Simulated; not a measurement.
**BH₂− (triplet): wave-function methods side by side at distance B1–H2 = 2.654 Å, aug-cc-pVDZ**

Aim: climb from Hartree-Fock through coupled cluster and multireference methods for BH₂− (triplet) at one geometry and basis, and see what each rung misses.

Computed with an electronic-structure code, Gaussian basis. Level: aug-cc-pVDZ, core rule «outside noble gas», up to 1 orbitals frozen.

The runs, in order: UHF; CCSD(T) on ROHF; CCSD(T) on UHF; BCCD(T) on ROHF; CISD; CCSDT(Q) on ROHF; CCSDT(Q) on UHF; CCSDTQ on ROHF; CASSCF and MRCISD+Q, 4 electrons in 4 orbitals; CASSCF and NEVPT2, 4 electrons in 4 orbitals; CASSCF and MRCISD+Q, 6 electrons in 6 orbitals; CASSCF and NEVPT4(SD), 6 electrons in 6 orbitals; CASSCF and NEVPT2, 6 electrons in 6 orbitals; Full CI.

### Step 1. The geometry

The geometry derives from a PBE0/def2-TZVPD stationary point (not a proven minimum). One bond is set to the value named and the two fragments are kept rigid.

3 atoms, charge -1, spin multiplicity 3.

Atoms are counted from 1 here; the program's logs count them from 0.

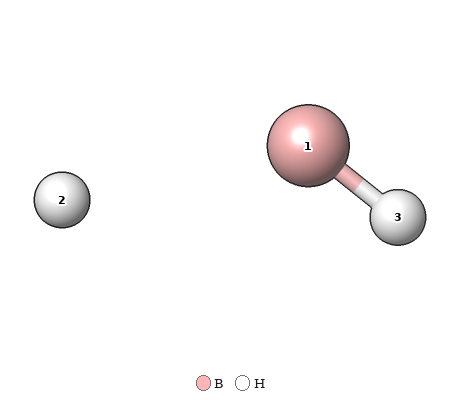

The geometry (boron pink, hydrogen white); atoms are numbered from 1 in the order of the file.

In the tables R marks a restricted open-shell determinant and U an unrestricted one; 'pair' is the active space of 4 electrons in 4 orbitals; 'valence' is the active space of 6 electrons in 6 orbitals; energies count from the table's Hartree-Fock row.

### Step 2. UHF

The input, in.yaml:

```yaml
crystal:
  periodic: [false, false, false]
  atoms:
    - {symbol: B, position_ang: [0.000000, -0.130825, 0.102454]}
    - {symbol: H, position_ang: [0.000000, 1.012947, -2.292436]}
    - {symbol: H, position_ang: [0.000000, 0.390259, 1.193527]}
basis:
  gaussian: {orbitals: aug-cc-pVDZ}
total_charge: -1
magnetization: {spin_polarized: true, initial_magnetization: 2}
hamiltonian: {xc: hf}
output: {orbitals: {seedname: orbitals}}
```

Command:

```console
$ dft run in.yaml --threads 1 --pin off --events-out ev --progress --plain --max-ram 4096MiB --backend cpu
```

The log of the run:

```text
Functional definition: HF
  name "HF"
  cite "Fock, Z. Phys. 61, 126 (1930) doi:10.1007/BF01340294"
  parent pbe
  exchange = exact_x
  correlation = 0
422 factors; their error is unknown
mean field evaluation 1: about -693.8543 eV, gradient 1.2e1 eV
mean field evaluation 2: about -696.4757 eV, gradient 6.3e0 eV
mean field evaluation 4: about -697.2483 eV, gradient 1.2e0 eV
mean field evaluation 8: about -697.3217 eV, gradient 1.7e-1 eV
mean field evaluation 16: about -697.3495 eV, gradient 2.5e-2 eV
mean field evaluation 32: about -697.2754 eV, gradient 2.5e-1 eV
mean field evaluation 64: about -697.3427 eV, gradient 1.7e-1 eV
mean field evaluation 96: about -696.8875 eV, gradient 3.8e-1 eV
mean field evaluation 128: about -696.4656 eV, gradient 1.0e0 eV
mean field evaluation 160: about -696.8425 eV, gradient 1.7e-1 eV
mean field evaluation 192: about -696.9778 eV, gradient 2.8e0 eV
mean field evaluation 224: about -689.2780 eV, gradient 8.8e0 eV
mean field evaluation 256: about -682.8248 eV, gradient 1.4e1 eV
mean field -697.34953859 eV, -25.6271228626 hartree, gradient 1.3e-5 eV, S^2 2.211120; 6 other end points of the search recorded, 0 dependent functions left out
reference -697.34953859 eV, -25.6271228626 hartree; 5, 3 occupied and 36, 38 virtual orbitals, 422 factors
Total energy: -697.34953859 eV, -25.6271228626 hartree
```

Run time: 0.51 s. Hardware: 1 thread of AMD EPYC 7R13, shared host.

From the report: ⟨S²⟩ of the determinant 2.211 (pure triplet: 2.00).

### Step 3. CCSD(T) on ROHF

in.yaml: that of step 2 with these lines changed.

```diff
@@ -9,4 +9,3 @@
 total_charge: -1
-magnetization: {spin_polarized: true, initial_magnetization: 2}
-hamiltonian: {xc: hf}
-output: {orbitals: {seedname: orbitals}}
+magnetization: {spin_polarized: false, initial_magnetization: 2}
+correlation: {method: ccsd_t, electrons: outside_noble_gas}
```

Same command.

The log of the run (excerpt; [...] marks lines left out):

```text
Functional definition: HF
  name "HF"
  cite "Fock, Z. Phys. 61, 126 (1930) doi:10.1007/BF01340294"
  parent pbe
[...]
398 factors; integrals over basis functions are off by at most 3.7e-4 eV
[...]
mean field -697.20380779 eV, -25.6217673545 hartree, gradient 1.5e-6 eV, S^2 2.000000; 16 other end points of the search recorded, 0 dependent functions left out
[...]
determinant -697.20380779 eV, -25.6217673545 hartree, with singles and doubles -700.25811995 eV, -25.7340112561 hartree
determinant -696.85449510 eV, -25.6089303501 hartree, with singles and doubles -700.11635053 eV, -25.7288013262 hartree
determinant -696.74169525 eV, -25.6047850321 hartree, with singles and doubles -700.27815965 eV, -25.7347477016 hartree
determinant -696.64094984 eV, -25.6010827065 hartree, with singles and doubles -699.75137035 eV, -25.7153885519 hartree
[...]
determinant -696.85449510 eV, -25.6089303501 hartree, with singles and doubles -700.24731596 eV, -25.7336142170 hartree
determinant -696.74169525 eV, -25.6047850321 hartree, with singles and doubles -700.29222000 eV, -25.7352644098 hartree
determinant -696.64094984 eV, -25.6010827065 hartree, with singles and doubles -699.76291378 eV, -25.7158127649 hartree
determinant -696.40518273 eV, -25.5924184251 hartree, with singles and doubles -699.77454962 eV, -25.7162403743 hartree
[...]
1 core orbitals not correlated: weight in the atoms' cores, before any rotation towards them, 1.000 or more for the frozen orbitals, at most 0.000 for the correlated occupied ones
reference -697.20380779 eV, -25.6217673545 hartree; 4, 2 occupied and 36, 38 virtual orbitals, 398 factors
second order -2.12200022 eV of doubles, -0.03948986 eV of singles
cycle   1  -3.06064513 eV  change    2.8e-6 eV  update   4.6e-6
perturbative correction -0.14867592 eV, -0.0054637393 hartree
Total energy: -700.41312884 eV, -25.7397077280 hartree
```

Wall time 5.5 s (1 thread of AMD EPYC 7R13, shared host).

From the report: correlation -3.2093 eV; T1 0.084; largest double amplitude 0.10.

### Step 4. CCSD(T) on UHF

in.yaml: that of step 3 with these lines changed.

```diff
@@ -9,3 +9,3 @@
 total_charge: -1
-magnetization: {spin_polarized: false, initial_magnetization: 2}
+magnetization: {spin_polarized: true, initial_magnetization: 2}
 correlation: {method: ccsd_t, electrons: outside_noble_gas}
```

Same command.

The log of the run (excerpt; [...] marks lines left out):

```text
Functional definition: HF
  name "HF"
  cite "Fock, Z. Phys. 61, 126 (1930) doi:10.1007/BF01340294"
  parent pbe
[...]
398 factors; integrals over basis functions are off by at most 3.7e-4 eV
[...]
mean field -697.34954697 eV, -25.6271231706 hartree, gradient 3.0e-6 eV, S^2 2.211122; 13 other end points of the search recorded, 0 dependent functions left out
determinant -697.34954697 eV, -25.6271231706 hartree, with singles and doubles -700.29026017 eV, -25.7351923873 hartree
determinant -696.83697146 eV, -25.6082863681 hartree, with singles and doubles -699.80274806 eV, -25.7172766479 hartree
determinant -696.07965744 eV, -25.5804555914 hartree, with singles and doubles -698.31727207 eV, -25.6626864121 hartree
determinant -695.97939319 eV, -25.5767709478 hartree, with singles and doubles -698.55769808 eV, -25.6715219049 hartree
determinant -695.42075587 eV, -25.5562414050 hartree, with singles and doubles -697.56244540 eV, -25.6349470437 hartree
determinant -697.34954697 eV, -25.6271231706 hartree, with singles and doubles -700.30714107 eV, -25.7358127491 hartree
determinant -696.83697146 eV, -25.6082863681 hartree, with singles and doubles -699.79941710 eV, -25.7171542373 hartree
1 core orbitals not correlated: weight in the atoms' cores, before any rotation towards them, 1.000 or more for the frozen orbitals, at most 0.000 for the correlated occupied ones
reference -697.34954697 eV, -25.6271231706 hartree; 4, 2 occupied and 36, 38 virtual orbitals, 398 factors
second order -2.05129874 eV of doubles, -0.00000000 eV of singles
cycle   1  -2.95759264 eV  change    1.5e-6 eV  update   5.2e-6
[...]
cycle   3  -2.95758650 eV  change    2.6e-6 eV  update   2.4e-6
perturbative correction -0.11274632 eV, -0.0041433509 hartree
Total energy: -700.41987979 eV, -25.7399558206 hartree
```

It took 2.6 s on 1 thread of AMD EPYC 7R13, shared host.

From the report: ⟨S²⟩ of the determinant 2.211 (pure triplet: 2.00); correlation -3.0703 eV; T1 0.068; largest double amplitude 0.09.

### Step 5. BCCD(T) on ROHF

in.yaml: that of step 4 with these lines changed.

```diff
@@ -9,3 +9,3 @@
 total_charge: -1
-magnetization: {spin_polarized: true, initial_magnetization: 2}
-correlation: {method: ccsd_t, electrons: outside_noble_gas}
+magnetization: {spin_polarized: false, initial_magnetization: 2}
+correlation: {method: bccd_t, electrons: outside_noble_gas}
```

The command is unchanged.

The log of the run (excerpt; [...] marks lines left out):

```text
Functional definition: HF
  name "HF"
  cite "Fock, Z. Phys. 61, 126 (1930) doi:10.1007/BF01340294"
  parent pbe
[...]
398 factors; integrals over basis functions are off by at most 3.7e-4 eV
[...]
mean field -697.20380779 eV, -25.6217673545 hartree, gradient 1.5e-6 eV, S^2 2.000000; 16 other end points of the search recorded, 0 dependent functions left out
[...]
determinant -697.20380779 eV, -25.6217673545 hartree, with singles and doubles -700.25811995 eV, -25.7340112561 hartree
determinant -696.85449510 eV, -25.6089303501 hartree, with singles and doubles -700.11635053 eV, -25.7288013262 hartree
determinant -696.74169525 eV, -25.6047850321 hartree, with singles and doubles -700.27815965 eV, -25.7347477016 hartree
determinant -696.64094984 eV, -25.6010827065 hartree, with singles and doubles -699.75137035 eV, -25.7153885519 hartree
[...]
determinant -696.85449510 eV, -25.6089303501 hartree, with singles and doubles -700.24731596 eV, -25.7336142170 hartree
determinant -696.74169525 eV, -25.6047850321 hartree, with singles and doubles -700.29222000 eV, -25.7352644098 hartree
determinant -696.64094984 eV, -25.6010827065 hartree, with singles and doubles -699.76291378 eV, -25.7158127649 hartree
determinant -696.40518273 eV, -25.5924184251 hartree, with singles and doubles -699.77454962 eV, -25.7162403743 hartree
[...]
1 core orbitals not correlated: weight in the atoms' cores, before any rotation towards them, 1.000 or more for the frozen orbitals, at most 0.000 for the correlated occupied ones
reference -697.20380779 eV, -25.6217673545 hartree; 4, 2 occupied and 36, 38 virtual orbitals, 398 factors
second order -2.12200022 eV of doubles, -0.03948986 eV of singles
cycle   1  -3.07334903 eV  change   -1.3e-2 eV  update   4.3e-2
[...]
cycle  18  -3.06684960 eV  change   -1.4e-6 eV  update   5.1e-6
perturbative correction -0.14583179 eV, -0.0053592194 hartree
Total energy: -700.41648918 eV, -25.7398312181 hartree
```

Wall time 5.5 s (1 thread of AMD EPYC 7R13, shared host).

From the report: correlation -3.2127 eV; largest double amplitude 0.11.

### Step 6. CISD

in.yaml: that of step 5 with these lines changed.

```diff
@@ -10,2 +10,2 @@
 magnetization: {spin_polarized: false, initial_magnetization: 2}
-correlation: {method: bccd_t, electrons: outside_noble_gas}
+correlation: {active_space: {ras: {orbitals: [2, 2, 36], electrons: 6, max_holes: 2, max_particles: 2}, fixed_orbitals: true}}
```

The command is unchanged.

The log of the run:

```text
Functional definition: HF
  name "HF"
  cite "Fock, Z. Phys. 61, 126 (1930) doi:10.1007/BF01340294"
  parent pbe
  exchange = exact_x
  correlation = 0
398 factors; integrals over basis functions are off by at most 3.7e-4 eV
mean field evaluation 1: about -692.1485 eV, gradient 1.7e1 eV
mean field evaluation 2: about -692.1487 eV, gradient 1.7e1 eV
mean field evaluation 4: about -696.4374 eV, gradient 3.6e0 eV
mean field evaluation 8: about -696.8256 eV, gradient 9.7e-1 eV
mean field evaluation 16: about -697.2038 eV, gradient 1.1e-3 eV
mean field evaluation 32: about -696.4697 eV, gradient 5.0e-1 eV
mean field evaluation 64: about -696.4798 eV, gradient 1.2e-5 eV
mean field evaluation 96: about -696.6589 eV, gradient 1.6e-1 eV
mean field evaluation 128: about -696.7417 eV, gradient 1.0e-5 eV
mean field -697.20380779 eV, -25.6217673545 hartree, gradient 1.5e-6 eV, S^2 2.000000; 12 other end points of the search recorded, 0 dependent functions left out
reference -697.20380779 eV, -25.6217673545 hartree; 5, 3 occupied and 36, 38 virtual orbitals, 398 factors
state -700.11966536 eV, -25.7289231437 hartree
Total energy: -700.11966536 eV, -25.7289231437 hartree
```

Wall time 1 s (1 thread of AMD EPYC 7R13, shared host).

From the report: 26,454 determinants.

### Step 7. CCSDT(Q) on ROHF

in.yaml: that of step 6 with these lines changed.

```diff
@@ -10,2 +10,2 @@
 magnetization: {spin_polarized: false, initial_magnetization: 2}
-correlation: {active_space: {ras: {orbitals: [2, 2, 36], electrons: 6, max_holes: 2, max_particles: 2}, fixed_orbitals: true}}
+correlation: {method: ccsdt_q, electrons: outside_noble_gas}
```

Launched as before.

The log of the run (excerpt; [...] marks lines left out):

```text
Functional definition: HF
  name "HF"
  cite "Fock, Z. Phys. 61, 126 (1930) doi:10.1007/BF01340294"
  parent pbe
[...]
666 factors; integrals over basis functions are off by at most 1.9e-7 eV
[...]
mean field -697.20380907 eV, -25.6217674017 hartree, gradient 1.5e-6 eV, S^2 2.000000; 16 other end points of the search recorded, 0 dependent functions left out
[...]
determinant -697.20380907 eV, -25.6217674017 hartree, with singles and doubles -700.25669523 eV, -25.7339588988 hartree
determinant -696.85449652 eV, -25.6089304023 hartree, with singles and doubles -700.11649347 eV, -25.7288065789 hartree
determinant -696.74169673 eV, -25.6047850863 hartree, with singles and doubles -700.27815608 eV, -25.7347475702 hartree
determinant -696.64095086 eV, -25.6010827439 hartree, with singles and doubles -699.75136773 eV, -25.7153884557 hartree
[...]
determinant -696.85449652 eV, -25.6089304023 hartree, with singles and doubles -700.24731417 eV, -25.7336141509 hartree
determinant -696.74169673 eV, -25.6047850863 hartree, with singles and doubles -700.29221763 eV, -25.7352643226 hartree
determinant -696.64095086 eV, -25.6010827439 hartree, with singles and doubles -699.76291266 eV, -25.7158127241 hartree
determinant -696.40518396 eV, -25.5924184700 hartree, with singles and doubles -699.77454874 eV, -25.7162403419 hartree
1 core orbitals not correlated: weight in the atoms' cores, before any rotation towards them, 1.000 or more for the frozen orbitals, at most 0.000 for the correlated occupied ones
reference -697.20380907 eV, -25.6217674017 hartree; 4, 2 occupied and 36, 38 virtual orbitals, 666 factors
second order -2.12200455 eV of doubles, -0.03948986 eV of singles
cycle   1  -2.64927075 eV  change   -4.9e-1 eV  update   9.4e-2
[...]
cycle  32  -3.27220650 eV  change   -4.2e-7 eV  update   6.8e-7
perturbative correction -0.00798966 eV, -0.0002936144 hartree
Total energy: -700.48400523 eV, -25.7423123872 hartree
```

Run time: 16 s. Hardware: 1 thread of AMD EPYC 7R13, shared host.

From the report: correlation -3.2802 eV; T1 0.103; largest double amplitude 0.12.

### Step 8. CCSDT(Q) on UHF

in.yaml: that of step 7 with these lines changed.

```diff
@@ -9,3 +9,3 @@
 total_charge: -1
-magnetization: {spin_polarized: false, initial_magnetization: 2}
+magnetization: {spin_polarized: true, initial_magnetization: 2}
 correlation: {method: ccsdt_q, electrons: outside_noble_gas}
```

The command is unchanged.

The log of the run (excerpt; [...] marks lines left out):

```text
Functional definition: HF
  name "HF"
  cite "Fock, Z. Phys. 61, 126 (1930) doi:10.1007/BF01340294"
  parent pbe
[...]
666 factors; integrals over basis functions are off by at most 1.9e-7 eV
[...]
mean field -697.34954867 eV, -25.6271232330 hartree, gradient 1.1e-6 eV, S^2 2.211122; 13 other end points of the search recorded, 0 dependent functions left out
determinant -697.34954867 eV, -25.6271232330 hartree, with singles and doubles -700.29026132 eV, -25.7351924299 hartree
determinant -696.83697319 eV, -25.6082864317 hartree, with singles and doubles -699.80274919 eV, -25.7172766893 hartree
determinant -696.07965672 eV, -25.5804555647 hartree, with singles and doubles -698.31726021 eV, -25.6626859763 hartree
determinant -695.97939715 eV, -25.5767710936 hartree, with singles and doubles -698.55769813 eV, -25.6715219069 hartree
determinant -695.42075970 eV, -25.5562415457 hartree, with singles and doubles -697.56245034 eV, -25.6349472250 hartree
determinant -697.34954867 eV, -25.6271232330 hartree, with singles and doubles -700.30713884 eV, -25.7358126671 hartree
determinant -696.83697319 eV, -25.6082864317 hartree, with singles and doubles -699.79941601 eV, -25.7171541972 hartree
1 core orbitals not correlated: weight in the atoms' cores, before any rotation towards them, 1.000 or more for the frozen orbitals, at most 0.000 for the correlated occupied ones
reference -697.34954867 eV, -25.6271232330 hartree; 4, 2 occupied and 36, 38 virtual orbitals, 666 factors
second order -2.05130134 eV of doubles, -0.00000000 eV of singles
cycle   1  -2.52613964 eV  change   -4.7e-1 eV  update   8.2e-2
[...]
cycle  33  -3.12842416 eV  change    1.8e-7 eV  update   1.0e-7
perturbative correction -0.00775580 eV, -0.0002850202 hartree
Total energy: -700.48572862 eV, -25.7423757205 hartree
```

Run time: 12 s. Hardware: 1 thread of AMD EPYC 7R13, shared host.

From the report: ⟨S²⟩ of the determinant 2.211 (pure triplet: 2.00); correlation -3.1362 eV; T1 0.079; largest double amplitude 0.11.

### Step 9. CCSDTQ on ROHF

in.yaml: that of step 8 with these lines changed.

```diff
@@ -9,3 +9,3 @@
 total_charge: -1
-magnetization: {spin_polarized: true, initial_magnetization: 2}
-correlation: {method: ccsdt_q, electrons: outside_noble_gas}
+magnetization: {spin_polarized: false, initial_magnetization: 2}
+correlation: {method: ccsdtq, electrons: outside_noble_gas}
```

Command:

```console
$ dft run in.yaml --threads 2 --pin off --events-out ev --progress --plain --max-ram 24576MiB --backend cuda --devices 0, --max-vram 18GiB
```

The log of the run (excerpt; [...] marks lines left out):

```text
Functional definition: HF
  name "HF"
  cite "Fock, Z. Phys. 61, 126 (1930) doi:10.1007/BF01340294"
  parent pbe
[...]
666 factors; integrals over basis functions are off by at most 1.9e-7 eV
[...]
mean field -697.20380907 eV, -25.6217674017 hartree, gradient 1.5e-6 eV, S^2 2.000000; 16 other end points of the search recorded, 0 dependent functions left out
[...]
determinant -697.20380907 eV, -25.6217674017 hartree, with singles and doubles -700.25669379 eV, -25.7339588458 hartree
determinant -696.85449652 eV, -25.6089304023 hartree, with singles and doubles -700.11649062 eV, -25.7288064742 hartree
determinant -696.74169673 eV, -25.6047850863 hartree, with singles and doubles -700.27815432 eV, -25.7347475058 hartree
determinant -696.64095086 eV, -25.6010827439 hartree, with singles and doubles -699.75136637 eV, -25.7153884056 hartree
[...]
determinant -696.85449652 eV, -25.6089304023 hartree, with singles and doubles -700.24730842 eV, -25.7336139399 hartree
determinant -696.74169673 eV, -25.6047850863 hartree, with singles and doubles -700.29221512 eV, -25.7352642307 hartree
determinant -696.64095086 eV, -25.6010827439 hartree, with singles and doubles -699.76291062 eV, -25.7158126490 hartree
determinant -696.40518396 eV, -25.5924184700 hartree, with singles and doubles -699.77454696 eV, -25.7162402764 hartree
[...]
1 core orbitals not correlated: weight in the atoms' cores, before any rotation towards them, 1.000 or more for the frozen orbitals, at most 0.000 for the correlated occupied ones
reference -697.20380907 eV, -25.6217674017 hartree; 4, 2 occupied and 36, 38 virtual orbitals, 666 factors
second order -2.12200454 eV of doubles, -0.03948986 eV of singles
cycle   1  -2.64927185 eV  change   -4.9e-1 eV  update   9.4e-2
[...]
cycle  34  -3.28117717 eV  change   -2.1e-7 eV  update   7.2e-7
Total energy: -700.48498624 eV, -25.7423484385 hartree
```

Run time: 28 s. Hardware: 1 × H100 (card shared with other runs) with 2 threads of AMD EPYC 7R13, shared host; peak host memory 0.88 GiB.

From the report: correlation -3.2812 eV; T1 0.104; largest double amplitude 0.12.

### Step 10. CASSCF and MRCISD+Q, 4 electrons in 4 orbitals

in.yaml: that of step 9 with these lines changed.

```diff
@@ -10,2 +10,2 @@
 magnetization: {spin_polarized: false, initial_magnetization: 2}
-correlation: {method: ccsdtq, electrons: outside_noble_gas}
+correlation: {method: fic_mrcisd_q, electrons: outside_noble_gas, active_space: {window: {electrons: 4, orbitals: 4}}}
```

Command:

```console
$ dft run in.yaml --threads 1 --pin off --events-out ev --progress --plain --max-ram 4096MiB --backend cpu
```

The log of the run (excerpt; [...] marks lines left out):

```text
Functional definition: HF
  name "HF"
  cite "Fock, Z. Phys. 61, 126 (1930) doi:10.1007/BF01340294"
  parent pbe
[...]
398 factors; integrals over basis functions are off by at most 3.7e-4 eV
[...]
mean field -697.20380779 eV, -25.6217673545 hartree, gradient 1.5e-6 eV, S^2 2.000000; 12 other end points of the search recorded, 0 dependent functions left out
reference -697.20380779 eV, -25.6217673545 hartree; 5, 3 occupied and 36, 38 virtual orbitals, 398 factors
state -697.92702953 eV, -25.6483452633 hartree
contracted CI cycle   1: correlation 0.00000000 eV, 0.0000000000 hartree, residual 1.05e1 eV
contracted CI cycle   2: correlation -2.21225805 eV, -0.0812989838 hartree, residual 1.91e0 eV
contracted CI cycle   3: correlation -2.31764517 eV, -0.0851718890 hartree, residual 6.15e-1 eV
contracted CI cycle   4: correlation -2.32966290 eV, -0.0856135324 hartree, residual 2.48e-1 eV
contracted CI cycle   5: correlation -2.33150443 eV, -0.0856812073 hartree, residual 1.17e-1 eV
contracted CI cycle   6: correlation -2.33191055 eV, -0.0856961321 hartree, residual 5.29e-2 eV
contracted CI cycle   7: correlation -2.33198640 eV, -0.0856989196 hartree, residual 2.01e-2 eV
contracted CI cycle   8: correlation -2.33199838 eV, -0.0856993599 hartree, residual 8.92e-3 eV
contracted CI cycle   9: correlation -2.33200063 eV, -0.0856994426 hartree, residual 3.45e-3 eV
contracted CI cycle  10: correlation -2.33200097 eV, -0.0856994548 hartree, residual 1.34e-3 eV
contracted CI cycle  11: correlation -2.33200101 eV, -0.0856994566 hartree, residual 5.02e-4 eV
state -697.92702953 eV, -25.6483452633 hartree; corrected -700.43202300 eV, -25.7404020754 hartree
Total energy: -700.43202300 eV, -25.7404020754 hartree
```

It took 1.2 s on 1 thread of AMD EPYC 7R13, shared host.

From the report: 18 determinants; active occupations 1.88, 1.01, 1.00, 0.12.

(Continued in part 2 of 2.)
